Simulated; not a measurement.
# ScGaN: what a guessed cell relaxes into, part 3 of 4

Where does this trial cell of ScGaN go when cell and atoms are let free?

DFT PBE, scalar-relativistic, plane waves, PAW.

## 6. Final relaxation

The end of the coarse run is made exact in the group found at a tolerance of 0.06 Å and reduced to its primitive cell.

Contents of input.yaml:

```yaml
crystal:
  lattice:
    - [3.5198457005, 0.0, 0.0]
    - [-1.7599228503, 3.048275794, 0.0]
    - [0.0, 0.0, 5.0711152956]
  atoms:
    - { symbol: Sc, position: [0.6666666667, 0.3333333333, 0.5] }
    - { symbol: Ga, position: [0.0, 0.0, 0.0] }
    - { symbol: "N", position: [0.3333333333, 0.6666666667, 0.5] }
basis:
  ecutwfc: 420
kpoints:
  mp_grid: { grid: [18, 18, 10] }
hamiltonian:
  xc: pbe
scf:
  occupations: { method: gaussian, width: 0.1 }
output:
  forces: true
  stress: true
  eigenvalues: true
relax:
  adjacent_minimum: "off"
  f_tol: 0.01
  max_steps: 80
  cell: { stress_tol: 0.05 }
```

Run with:

```
$ dft run input.yaml --threads 1 --pin off --max-ram 2560MiB --backend cpu --events-out ev --progress --plain --runs-dir out
```

The log of the run:

```text
Warning: RAYON_NUM_THREADS=1 ignored (pool sized by the plan → 1); use --threads N
[... 10 set-up lines as earlier in the session ...]
Crystal: 3 atoms, lattice volume = 54.410 Å³
Basis set: ecut = 420 eV, 1043 PW (Γ), exchange–correlation on 48×48×72 points (8 copies of the dense FFT grid, shifted against one another)
Bands: 19, of which v1, the nominal top of the filled ones, is band 15 counted from 1 (14 counted from 0)
[... 1 set-up line as earlier in the session ...]
Space group: P-6m2 (ITA 187), of the structure as read, at distance tolerance 3.8e-5 Å
k-points: 222 of 3240 (time reversal used)
[... 10 set-up lines as earlier in the session ...]
SCF iter   1: F=—  HF=-6304.486114 eV  |F-HF|=—  |Δ(HF+E_count)|=         —  Δρ=2.27e-3  dr2=3.56e-3  ethr=1.77e-3  ⟨swp⟩=4.8  Hψ=17102  notcnv=0
preconditioner: auto → Kerker (q_TF=auto, 2.457 Å⁻¹)  [metal: Δε(μ)=0.017 eV  Ē_g=12.286 eV  σ=0.100 eV  W_gap=0.10  n_scr=20 (ndim 8)  ℏωp=23.1 eV  f_vac=0.000  D(μ)=1.19/eV (n_scr^D=2)]
SCF iter   2: F=—  HF=-6304.486349 eV  |F-HF|=—  |Δ(HF+E_count)|=   2.36e-4  Δρ=1.46e-3  dr2=1.54e-3  ethr=1.23e-5  ⟨swp⟩=2.0  Hψ=6572  notcnv=0
SCF iter   3: F=—  HF=-6304.486439 eV  |F-HF|=—  |Δ(HF+E_count)|=   8.96e-5  Δρ=1.04e-3  dr2=8.07e-4  ethr=5.30e-6  ⟨swp⟩=2.3  Hψ=5851  notcnv=0
SCF iter   4: F=—  HF=-6304.486286 eV  |F-HF|=—  |Δ(HF+E_count)|=   1.53e-4  Δρ=2.52e-4  dr2=3.20e-5  ethr=2.78e-6  ⟨swp⟩=2.9  Hψ=6555  notcnv=0
SCF iter   5: F=—  HF=-6304.486286 eV  |F-HF|=—  |Δ(HF+E_count)|=   1.85e-7  Δρ=7.97e-5  dr2=4.29e-6  ethr=1.10e-7  ⟨swp⟩=2.4  Hψ=6533  notcnv=0
SCF iter   6: F=—  HF=-6304.486287 eV  |F-HF|=—  |Δ(HF+E_count)|=   9.62e-7  Δρ=5.24e-5  dr2=1.45e-6  ethr=1.48e-8  ⟨swp⟩=2.0  Hψ=6483  notcnv=0
SCF iter   7: F=—  HF=-6304.486287 eV  |F-HF|=—  |Δ(HF+E_count)|=   4.07e-7  Δρ=1.78e-5  dr2=2.89e-7  ethr=5.01e-9  ⟨swp⟩=2.0  Hψ=6443  notcnv=0
SCF iter   8: F=-6304.486287 eV  HF=-6304.486287 eV  |F-HF|=1.77e-8  |Δ(HF+E_count)|=   4.51e-8  Δρ=4.94e-6  dr2=3.09e-8  ethr=3.45e-10  ⟨swp⟩=4.9  Hψ=14047  notcnv=0
SCF 1 converged in 8 iterations: F = -6304.486287 eV  dr2 = 3.09e-8
relax step   1: F+E_penalty+E_count = -6304.48628672 eV  Δ(F+E_penalty+E_count) = +0.000e0 eV  max|allowed force component| = 8.288e-17 eV/Å  Δτ_max = 0.0000 Å  P = +0.029 GPa  Ω = 54.410 Å³  (8 SCF iters, dr2 threshold 1.00e-7 eV, accepted)
Crystal: 3 atoms, lattice volume = 54.138 Å³
[... 2 set-up lines as earlier in the session ...]
iter 1 solved again at ethr=1.58e-6 eV; its pass at ethr=3.10e-3 eV (dr2=4.57e-4 eV) is discarded
SCF iter   1: F=—  HF=-6304.488228 eV  |F-HF|=—  |Δ(HF+E_count)|=         —  Δρ=7.76e-4  dr2=4.29e-4  ethr=1.58e-6  ⟨swp⟩=2.0  Hψ=24992  notcnv=0
preconditioner: auto → Kerker (q_TF=auto, 2.459 Å⁻¹)  [metal: Δε(μ)=0.021 eV  Ē_g=12.313 eV  σ=0.100 eV  W_gap=0.12  n_scr=20 (ndim 8)  ℏωp=23.1 eV  f_vac=0.000  D(μ)=1.17/eV (n_scr^D=2)]
SCF iter   2: F=—  HF=-6304.488159 eV  |F-HF|=—  |Δ(HF+E_count)|=   6.93e-5  Δρ=3.26e-4  dr2=5.59e-5  ethr=1.48e-6  ⟨swp⟩=2.0  Hψ=5395  notcnv=0
SCF iter   3: F=—  HF=-6304.488153 eV  |F-HF|=—  |Δ(HF+E_count)|=   5.96e-6  Δρ=1.73e-4  dr2=2.31e-5  ethr=1.93e-7  ⟨swp⟩=2.0  Hψ=4811  notcnv=0
SCF iter   4: F=—  HF=-6304.488150 eV  |F-HF|=—  |Δ(HF+E_count)|=   3.41e-6  Δρ=6.16e-5  dr2=2.82e-6  ethr=7.95e-8  ⟨swp⟩=2.5  Hψ=6258  notcnv=0
SCF iter   5: F=—  HF=-6304.488149 eV  |F-HF|=—  |Δ(HF+E_count)|=   7.38e-7  Δρ=2.20e-5  dr2=5.15e-7  ethr=9.73e-9  ⟨swp⟩=2.0  Hψ=5843  notcnv=0
SCF iter   6: F=-6304.488149 eV  HF=-6304.488149 eV  |F-HF|=2.00e-8  |Δ(HF+E_count)|=   4.09e-8  Δρ=8.15e-6  dr2=4.93e-8  ethr=1.03e-9  ⟨swp⟩=5.0  Hψ=16744  notcnv=0
SCF 2 converged in 6 iterations: F = -6304.488149 eV  dr2 = 4.93e-8
relax step   2: F+E_penalty+E_count = -6304.48814895 eV  Δ(F+E_penalty+E_count) = -1.862e-3 eV  max|allowed force component| = 1.943e-16 eV/Å  Δτ_max = 0.0000 Å  P = -0.012 GPa  Ω = 54.138 Å³  energy of the carried Pulay correction = +2.849e-4 eV  (6 SCF iters, dr2 threshold 3.00e-7 eV, accepted)
Crystal: 3 atoms, lattice volume = 52.873 Å³
Basis set: ecut = 420 eV, 1019 PW (Γ), exchange–correlation on 48×48×72 points (8 copies of the dense FFT grid, shifted against one another)
iter 1 solved again at ethr=1.68e-5 eV; its pass at ethr=3.10e-3 eV (dr2=4.86e-3 eV) is discarded
SCF iter   1: F=—  HF=-6304.492086 eV  |F-HF|=—  |Δ(HF+E_count)|=         —  Δρ=2.55e-3  dr2=4.90e-3  ethr=1.68e-5  ⟨swp⟩=1.8  Hψ=27738  notcnv=0
preconditioner: auto → Kerker (q_TF=auto, 2.468 Å⁻¹)  [metal: Δε(μ)=0.012 eV  Ē_g=12.299 eV  σ=0.100 eV  W_gap=0.07  n_scr=20 (ndim 8)  ℏωp=23.4 eV  f_vac=0.000  D(μ)=0.92/eV (n_scr^D=2)]
SCF iter   2: F=—  HF=-6304.491271 eV  |F-HF|=—  |Δ(HF+E_count)|=   8.15e-4  Δρ=1.16e-3  dr2=9.69e-4  ethr=1.68e-5  ⟨swp⟩=2.0  Hψ=5324  notcnv=0
SCF iter   3: F=—  HF=-6304.491140 eV  |F-HF|=—  |Δ(HF+E_count)|=   1.30e-4  Δρ=6.55e-4  dr2=4.23e-4  ethr=3.34e-6  ⟨swp⟩=1.7  Hψ=5456  notcnv=0
SCF iter   4: F=—  HF=-6304.491059 eV  |F-HF|=—  |Δ(HF+E_count)|=   8.10e-5  Δρ=2.03e-4  dr2=2.40e-5  ethr=1.46e-6  ⟨swp⟩=2.0  Hψ=6502  notcnv=0
SCF iter   5: F=—  HF=-6304.491063 eV  |F-HF|=—  |Δ(HF+E_count)|=   3.90e-6  Δρ=1.07e-4  dr2=1.01e-5  ethr=8.26e-8  ⟨swp⟩=2.6  Hψ=6670  notcnv=0
SCF iter   6: F=—  HF=-6304.491063 eV  |F-HF|=—  |Δ(HF+E_count)|=   8.72e-7  Δρ=3.86e-5  dr2=1.37e-6  ethr=3.48e-8  ⟨swp⟩=2.6  Hψ=6606  notcnv=0
SCF iter   7: F=-6304.491062 eV  HF=-6304.491062 eV  |F-HF|=3.64e-8  |Δ(HF+E_count)|=   6.87e-8  Δρ=1.07e-5  dr2=1.20e-7  ethr=1.03e-9  ⟨swp⟩=6.0  Hψ=19956  notcnv=0
SCF 3 converged in 7 iterations: F = -6304.491062 eV  dr2 = 1.20e-7
relax step   3: F+E_penalty+E_count = -6304.49106240 eV  Δ(F+E_penalty+E_count) = -2.913e-3 eV  max|allowed force component| = 1.315e-16 eV/Å  Δτ_max = 0.0000 Å  P = +0.242 GPa  Ω = 52.873 Å³  energy of the carried Pulay correction = +1.661e-3 eV  (7 SCF iters, dr2 threshold 3.00e-7 eV, accepted)
Crystal: 3 atoms, lattice volume = 53.350 Å³
iter 1 solved again at ethr=1.41e-6 eV; its pass at ethr=3.10e-3 eV (dr2=4.08e-4 eV) is discarded
SCF iter   1: F=—  HF=-6304.491131 eV  |F-HF|=—  |Δ(HF+E_count)|=         —  Δρ=5.49e-4  dr2=3.68e-4  ethr=1.41e-6  ⟨swp⟩=2.2  Hψ=25746  notcnv=0
preconditioner: auto → Kerker (q_TF=auto, 2.465 Å⁻¹)  [metal: Δε(μ)=0.014 eV  Ē_g=12.340 eV  σ=0.100 eV  W_gap=0.08  n_scr=20 (ndim 8)  ℏωp=23.3 eV  f_vac=0.000  D(μ)=0.96/eV (n_scr^D=2)]
SCF iter   2: F=—  HF=-6304.491068 eV  |F-HF|=—  |Δ(HF+E_count)|=   6.29e-5  Δρ=3.19e-4  dr2=1.41e-4  ethr=1.27e-6  ⟨swp⟩=1.5  Hψ=4633  notcnv=0
SCF iter   3: F=—  HF=-6304.491054 eV  |F-HF|=—  |Δ(HF+E_count)|=   1.43e-5  Δρ=1.95e-4  dr2=3.20e-5  ethr=4.85e-7  ⟨swp⟩=2.0  Hψ=6348  notcnv=0
SCF iter   4: F=—  HF=-6304.491042 eV  |F-HF|=—  |Δ(HF+E_count)|=   1.17e-5  Δρ=6.00e-5  dr2=4.17e-6  ethr=1.10e-7  ⟨swp⟩=2.0  Hψ=6537  notcnv=0
SCF iter   5: F=—  HF=-6304.491042 eV  |F-HF|=—  |Δ(HF+E_count)|=   6.39e-7  Δρ=2.32e-5  dr2=5.35e-7  ethr=1.44e-8  ⟨swp⟩=2.6  Hψ=6377  notcnv=0
SCF iter   6: F=-6304.491041 eV  HF=-6304.491041 eV  |F-HF|=2.33e-8  |Δ(HF+E_count)|=   4.58e-8  Δρ=8.92e-6  dr2=5.75e-8  ethr=1.03e-9  ⟨swp⟩=5.0  Hψ=18696  notcnv=0
SCF 4 converged in 6 iterations: F = -6304.491041 eV  dr2 = 5.75e-8
relax step   4: F+E_penalty+E_count = -6304.49104147 eV  Δ(F+E_penalty+E_count) = +2.093e-5 eV  max|allowed force component| = 1.550e-16 eV/Å  Δτ_max = 0.0000 Å  P = -0.099 GPa  Ω = 53.350 Å³  energy of the carried Pulay correction = +1.120e-3 eV  (6 SCF iters, dr2 threshold 3.00e-7 eV, accepted)
Crystal: 3 atoms, lattice volume = 53.328 Å³
iter 1 solved again at ethr=1.50e-7 eV; its pass at ethr=3.10e-3 eV (dr2=4.35e-5 eV) is discarded
SCF iter   1: F=—  HF=-6304.491094 eV  |F-HF|=—  |Δ(HF+E_count)|=         —  Δρ=2.40e-4  dr2=4.37e-5  ethr=1.50e-7  ⟨swp⟩=2.0  Hψ=24941  notcnv=0
preconditioner: auto → Kerker (q_TF=auto, 2.465 Å⁻¹)  [metal: Δε(μ)=0.010 eV  Ē_g=12.328 eV  σ=0.100 eV  W_gap=0.06  n_scr=20 (ndim 8)  ℏωp=23.3 eV  f_vac=0.000  D(μ)=0.98/eV (n_scr^D=2)]
SCF iter   2: F=—  HF=-6304.491100 eV  |F-HF|=—  |Δ(HF+E_count)|=   5.47e-6  Δρ=8.23e-5  dr2=3.04e-6  ethr=1.50e-7  ⟨swp⟩=2.0  Hψ=5397  notcnv=0
SCF iter   3: F=—  HF=-6304.491099 eV  |F-HF|=—  |Δ(HF+E_count)|=   4.99e-7  Δρ=3.65e-5  dr2=1.02e-6  ethr=1.05e-8  ⟨swp⟩=2.0  Hψ=5324  notcnv=0
SCF iter   4: F=—  HF=-6304.491099 eV  |F-HF|=—  |Δ(HF+E_count)|=   1.50e-7  Δρ=1.54e-5  dr2=1.60e-7  ethr=3.51e-9  ⟨swp⟩=2.0  Hψ=6160  notcnv=0
SCF iter   5: F=-6304.491099 eV  HF=-6304.491099 eV  |F-HF|=6.90e-9  |Δ(HF+E_count)|=   7.39e-8  Δρ=5.13e-6  dr2=2.26e-8  ethr=1.89e-10  ⟨swp⟩=4.5  Hψ=15406  notcnv=0
SCF 5 converged in 5 iterations: F = -6304.491099 eV  dr2 = 2.26e-8
relax step   5: F+E_penalty+E_count = -6304.49109919 eV  Δ(F+E_penalty+E_count) = -5.772e-5 eV  max|allowed force component| = 1.974e-16 eV/Å  Δτ_max = 0.0000 Å  P = +0.004 GPa  Ω = 53.328 Å³  energy of the carried Pulay correction = +1.151e-3 eV  (5 SCF iters, dr2 threshold 5.47e-8 eV, accepted)
Initial wavefunctions: pseudopotential atomic-orbital guess (no wavefunctions were taken with the density)
iter 1 solved again at ethr=1.39e-8 eV; its pass at ethr=3.10e-3 eV (dr2=4.04e-6 eV) is discarded
SCF iter   1: F=—  HF=-6304.490138 eV  |F-HF|=—  |Δ(HF+E_count)|=         —  Δρ=1.36e-4  dr2=6.32e-7  ethr=1.39e-8  ⟨swp⟩=3.0  Hψ=28118  notcnv=0
SCF iter   2: F=—  HF=-6304.490192 eV  |F-HF|=—  |Δ(HF+E_count)|=   5.44e-5  Δρ=7.15e-5  dr2=2.84e-7  ethr=2.18e-9  ⟨swp⟩=2.0  Hψ=7407  notcnv=0
SCF iter   3: F=—  HF=-6304.490205 eV  |F-HF|=—  |Δ(HF+E_count)|=   1.21e-5  Δρ=2.76e-5  dr2=3.67e-8  ethr=9.80e-10  ⟨swp⟩=2.2  Hψ=5586  notcnv=0
SCF iter   4: F=—  HF=-6304.490207 eV  |F-HF|=—  |Δ(HF+E_count)|=   1.97e-6  Δρ=1.67e-6  dr2=1.10e-9  ethr=1.26e-10  ⟨swp⟩=2.3  Hψ=6186  notcnv=0
SCF iter   5: F=—  HF=-6304.490207 eV  |F-HF|=—  |Δ(HF+E_count)|=   5.00e-9  Δρ=6.00e-7  dr2=2.88e-10  ethr=3.79e-12  ⟨swp⟩=2.0  Hψ=6511  notcnv=0
SCF iter   6: F=—  HF=-6304.490207 eV  |F-HF|=—  |Δ(HF+E_count)|=  2.36e-10  Δρ=5.18e-7  dr2=1.34e-10  ethr=1.00e-12  ⟨swp⟩=2.0  Hψ=6554  notcnv=0
SCF iter   7: F=-6304.490207 eV  HF=-6304.490207 eV  |F-HF|=3.64e-12  |Δ(HF+E_count)|=  1.29e-10  Δρ=1.21e-7  dr2=1.23e-11  ethr=1.00e-12  ⟨swp⟩=3.2  Hψ=18106  notcnv=0
SCF 6 converged in 7 iterations: F = -6304.490207 eV  dr2 = 1.23e-11
relax step   6: F+E_penalty+E_count = -6304.49020655 eV  Δ(F+E_penalty+E_count) = +8.926e-4 eV  max|allowed force component| = 1.511e-16 eV/Å  Δτ_max = 0.0000 Å  P = -0.018 GPa  Ω = 53.328 Å³  stress off target by 5.24e-2 GPa  SCF on the basis re-selected at this cell (its energy is not comparable with the rows above)  (7 SCF iters)
basis re-selected at this cell: Δ(F+E_penalty+E_count) = +8.926e-4 eV, ΔP = -0.023 GPa vs the last step (what re-selecting the basis moved, of the pressure what is left beyond the Pulay correction that the steps carried, after the strain that the cell walked since its last selection, with what the two solves' SCF thresholds leave and, on support functions, any second-order correction that the steps lacked; it is no measure of the basis error at this ecutwfc). This SCF's stress stands 5.24e-2 GPa from its target on what of the cell is left free (relax.cell.stress_tol is 5.00e-2 GPa) and its largest allowed force component is 1.51e-16 eV/Å (relax.f_tol is 1.00e-2 eV/Å): not within both, so this SCF does not close the relaxation
Crystal: 3 atoms, lattice volume = 53.269 Å³
iter 1 solved again at ethr=3.27e-8 eV; its pass at ethr=3.10e-3 eV (dr2=9.47e-6 eV) is discarded
SCF iter   1: F=—  HF=-6304.490273 eV  |F-HF|=—  |Δ(HF+E_count)|=         —  Δρ=1.08e-4  dr2=9.35e-6  ethr=3.27e-8  ⟨swp⟩=2.0  Hψ=24181  notcnv=0
preconditioner: auto → Kerker (q_TF=auto, 2.465 Å⁻¹)  [metal: Δε(μ)=0.011 eV  Ē_g=12.327 eV  σ=0.100 eV  W_gap=0.06  n_scr=20 (ndim 8)  ℏωp=23.3 eV  f_vac=0.000  D(μ)=0.97/eV (n_scr^D=2)]
SCF iter   2: F=—  HF=-6304.490285 eV  |F-HF|=—  |Δ(HF+E_count)|=   1.21e-5  Δρ=5.30e-5  dr2=2.36e-6  ethr=3.22e-8  ⟨swp⟩=2.0  Hψ=5330  notcnv=0
SCF iter   3: F=—  HF=-6304.490285 eV  |F-HF|=—  |Δ(HF+E_count)|=   2.03e-7  Δρ=3.02e-5  dr2=1.02e-6  ethr=8.14e-9  ⟨swp⟩=1.0  Hψ=4232  notcnv=0
SCF iter   4: F=—  HF=-6304.490285 eV  |F-HF|=—  |Δ(HF+E_count)|=   2.27e-7  Δρ=9.20e-6  dr2=6.93e-8  ethr=3.52e-9  ⟨swp⟩=2.0  Hψ=5258  notcnv=0
SCF iter   5: F=—  HF=-6304.490285 eV  |F-HF|=—  |Δ(HF+E_count)|=   6.47e-9  Δρ=5.06e-6  dr2=1.77e-8  ethr=2.39e-10  ⟨swp⟩=2.1  Hψ=5650  notcnv=0
SCF iter   6: F=-6304.490285 eV  HF=-6304.490285 eV  |F-HF|=1.03e-9  |Δ(HF+E_count)|=   1.01e-8  Δρ=2.29e-6  dr2=3.56e-9  ethr=2.36e-11  ⟨swp⟩=4.0  Hψ=13630  notcnv=0
SCF 7 converged in 6 iterations: F = -6304.490285 eV  dr2 = 3.56e-9
relax step   7: F+E_penalty+E_count = -6304.49028466 eV  Δ(F+E_penalty+E_count) = -7.810e-5 eV  max|allowed force component| = 1.820e-16 eV/Å  Δτ_max = 0.0000 Å  P = -0.002 GPa  Ω = 53.269 Å³  energy of the carried Pulay correction = +6.544e-5 eV  (6 SCF iters, dr2 threshold 6.86e-9 eV, accepted)
iter 1 solved again at ethr=1.32e-8 eV; its pass at ethr=3.10e-3 eV (dr2=3.82e-6 eV) is discarded
SCF iter   1: F=—  HF=-6304.490201 eV  |F-HF|=—  |Δ(HF+E_count)|=         —  Δρ=7.89e-6  dr2=1.41e-8  ethr=1.32e-8  ⟨swp⟩=3.0  Hψ=28122  notcnv=0
preconditioner: auto → Kerker (q_TF=auto, 2.465 Å⁻¹)  [metal: Δε(μ)=0.011 eV  Ē_g=12.329 eV  σ=0.100 eV  W_gap=0.06  n_scr=20 (ndim 8)  ℏωp=23.3 eV  f_vac=0.000  D(μ)=0.97/eV (n_scr^D=2)]
SCF iter   2: F=—  HF=-6304.490213 eV  |F-HF|=—  |Δ(HF+E_count)|=   1.22e-5  Δρ=4.18e-6  dr2=6.93e-9  ethr=4.85e-11  ⟨swp⟩=2.3  Hψ=7588  notcnv=0
SCF iter   3: F=—  HF=-6304.490213 eV  |F-HF|=—  |Δ(HF+E_count)|=   1.32e-9  Δρ=2.56e-6  dr2=1.86e-9  ethr=2.39e-11  ⟨swp⟩=2.0  Hψ=4720  notcnv=0
SCF iter   4: F=—  HF=-6304.490213 eV  |F-HF|=—  |Δ(HF+E_count)|=   1.58e-9  Δρ=7.47e-7  dr2=2.72e-10  ethr=6.41e-12  ⟨swp⟩=2.0  Hψ=5438  notcnv=0
SCF iter   5: F=—  HF=-6304.490213 eV  |F-HF|=—  |Δ(HF+E_count)|=  2.27e-11  Δρ=5.66e-7  dr2=1.24e-10  ethr=1.00e-12  ⟨swp⟩=1.9  Hψ=5249  notcnv=0
SCF iter   6: F=-6304.490213 eV  HF=-6304.490213 eV  |F-HF|=2.73e-12  |Δ(HF+E_count)|=  2.91e-11  Δρ=9.03e-8  dr2=4.77e-12  ethr=1.00e-12  ⟨swp⟩=4.0  Hψ=17050  notcnv=0
SCF 8 converged in 6 iterations: F = -6304.490213 eV  dr2 = 4.77e-12
relax step   8: F+E_penalty+E_count = -6304.49021275 eV  Δ(F+E_penalty+E_count) = +7.191e-5 eV  max|allowed force component| = 1.604e-16 eV/Å  Δτ_max = 0.0000 Å  P = -0.003 GPa  Ω = 53.269 Å³  stress off target by 6.74e-3 GPa  SCF on the basis re-selected at this cell (its energy is not comparable with the rows above)  (6 SCF iters)
basis re-selected at this cell: Δ(F+E_penalty+E_count) = +7.191e-5 eV, ΔP = -0.001 GPa vs the last step (what re-selecting the basis moved, of the pressure what is left beyond the Pulay correction that the steps carried, after the strain that the cell walked since its last selection, with what the two solves' SCF thresholds leave and, on support functions, any second-order correction that the steps lacked; it is no measure of the basis error at this ecutwfc). This SCF's stress stands 6.74e-3 GPa from its target on what of the cell is left free (relax.cell.stress_tol is 5.00e-2 GPa) and its largest allowed force component is 1.60e-16 eV/Å (relax.f_tol is 1.00e-2 eV/Å): within both
SCF converged after 6 iterations
Free energy (F): -6304.490213 eV
Harris-Foulkes:  -6304.490213 eV  (|F-HF|=2.73e-12)
Internal energy: -6304.485374 eV  (E = F + TS)
E sigma→0 (E₀):  -6304.487793 eV
Entropy (-TS):   -0.004839 eV (-1.613 meV/atom)
Fermi energy:    8.490151 eV
--- Per-component energies (eV) ---
  E_band       = -221.552663
  E_kinetic    = 505.332883
  E_local      = -2970.001439  (includes V_loc(G=0)·N_el)
  E_nonlocal   = 548.164284
  E_hartree    = 1247.798821
  E_xc         = -234.087802
  E_vxc        = -263.801574  (∫ρ·V_xc dr)
  E_paw        = -3065.807447  (= ΣΔE_a)
  E_vpaw       = -536.844424  (= ΣTr[D̂ρ^β])
  E_aug_tail   = -0.000040  (compensation charges beyond the density's cutoff)
  E_ewald      = -2335.884634
  E_smearing   = -0.004839  (= −TS)
  E_closure    = -0.000000  (closes the sum)
  Σ components = -6304.490213   (vs F -6304.490213, Δ=0.00e0)
--- Forces (eV/Å), atoms counted from 1 ---
  atom   1  Sc     0.00000000    -0.00000000     0.00000000
  atom   2  Ga    -0.00000000     0.00000000     0.00000000
  atom   3  N      0.00000000     0.00000000    -0.00000000
  max |Σ_I F_I| component: 6.32e-17 eV/Å
--- Stress (GPa, compression-positive) ---
       -0.000825      -0.000000       0.000000
       -0.000000      -0.000825      -0.000000
        0.000000      -0.000000      -0.006741
  P = ⅓ Tr σ = -0.0028 GPa (-0.028 kbar)
--- Band table (eV; the first three rows and the last of 222) ---
  k-point 0: bands = ["-40.3453", "-19.1718", "-18.8963", "-18.8963", "-6.5662", "-6.5074", "-6.5074", "-6.4861", "-6.4861", "-5.1334", "1.4371", "5.1662", "5.1662", "5.2088", "11.5319", "11.5319", "11.6372", "11.8058", "14.0218"]
  k-point 1: bands = ["-40.3453", "-19.1721", "-18.8963", "-18.8963", "-6.5650", "-6.5074", "-6.5074", "-6.4862", "-6.4862", "-5.1268", "1.3792", "5.1691", "5.1691", "5.3427", "11.1785", "11.5066", "11.5066", "11.8769", "14.4668"]
  k-point 2: bands = ["-40.3452", "-19.1731", "-18.8963", "-18.8963", "-6.5619", "-6.5074", "-6.5074", "-6.4863", "-6.4863", "-5.1094", "1.2376", "5.1763", "5.1763", "5.7137", "10.3542", "11.4432", "11.4432", "11.9266", "14.7661"]
  k-point 221: bands = ["-40.3209", "-19.1440", "-19.1437", "-19.0396", "-6.5353", "-6.5314", "-6.5207", "-6.4635", "-6.4611", "-4.0943", "4.0728", "4.9535", "5.7329", "5.8088", "7.8959", "9.3940", "10.7161", "10.7948", "11.6987"]
--- Relaxed structure (6 steps of the walk, 6 accepted, 2 SCFs on fresh bases) ---
  F+E_penalty+E_count = -6304.49021275 eV   max|allowed force component| = 1.604e-16 eV/Å   (the final SCF, on the basis selected at the relaxed cell)
  cell:  # Å, volume = 53.2690 Å³
    - [3.5336626311631365, 2.8980875340533754e-11, -3.816474585426132e-33]
    - [-1.7668313156066664, 3.060241606976547, 1.77912932618253e-33]
    - [-1.0996949464447829e-32, -2.1478416922749668e-34, 4.925988426406885]
  atoms:
    - { symbol: Sc, position: [0.6666666666666667, 0.3333333333333333, 0.5] }
    - { symbol: Ga, position: [5.074847405786758e-33, 7.020106791169862e-34, 5.271098971615262e-82] }
    - { symbol: N, position: [0.3333333333333333, 0.6666666666666665, 0.5] }
```

Run time: 5.4 min. Hardware: 1 thread of AMD EPYC (Zen 3), shared host; peak memory 0.58 GiB.

Step by step:

```
step  E - E(step 1) (eV/cell)  largest force component (eV/Å)  pressure (GPa)  volume (Å³)
   1                   0.0000                          0.0000            0.03        54.41
   2                  -0.0019                          0.0000           -0.01        54.14
   3                  -0.0048                          0.0000            0.24        52.87
   4                  -0.0048                          0.0000           -0.10        53.35
   5                  -0.0048                          0.0000            0.00        53.33
   6                  -0.0039                          0.0000           -0.02        53.33
   7                  -0.0040                          0.0000            0.00        53.27
   8                  -0.0039                          0.0000            0.00        53.27
```

Step 1 is the start. Steps 6, 8 each repeat the geometry before them on a plane-wave basis chosen anew, so the energy can jump there without any move.

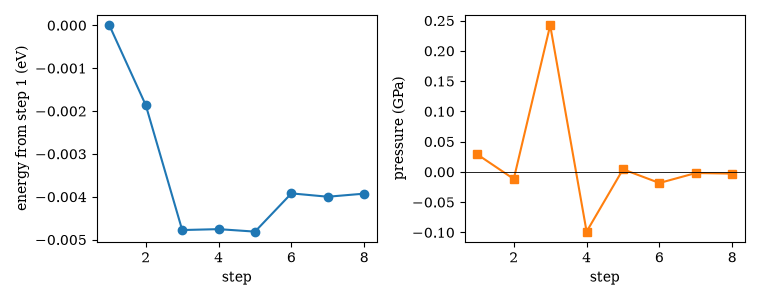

Energy and pressure along the relaxation.

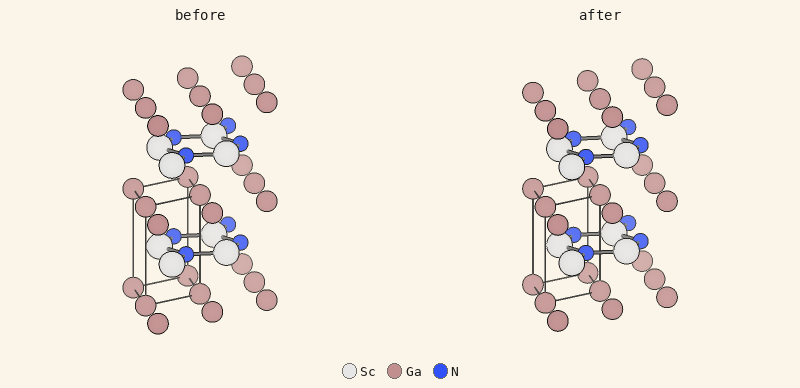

The structure before (left) and after (right) the relaxation, drawn at the same scale.

|  | before | after | change |
| --- | --- | --- | --- |
| a (Å) | 3.520 | 3.534 | +0.4 % |
| b (Å) | 3.520 | 3.534 | +0.4 % |
| c (Å) | 5.071 | 4.926 | -2.9 % |
| volume (Å³/atom) | 18.14 | 17.76 | -2.1 % |
| shortest distance (Å) | 2.032 | 2.040 | +0.4 % |
| space group (0.01 Å) | P-6m2 | P-6m2 | same |

The run keeps the 12 symmetry operations of the start, so it could not have lowered the symmetry.

(Part 3 of 4 ends here.)
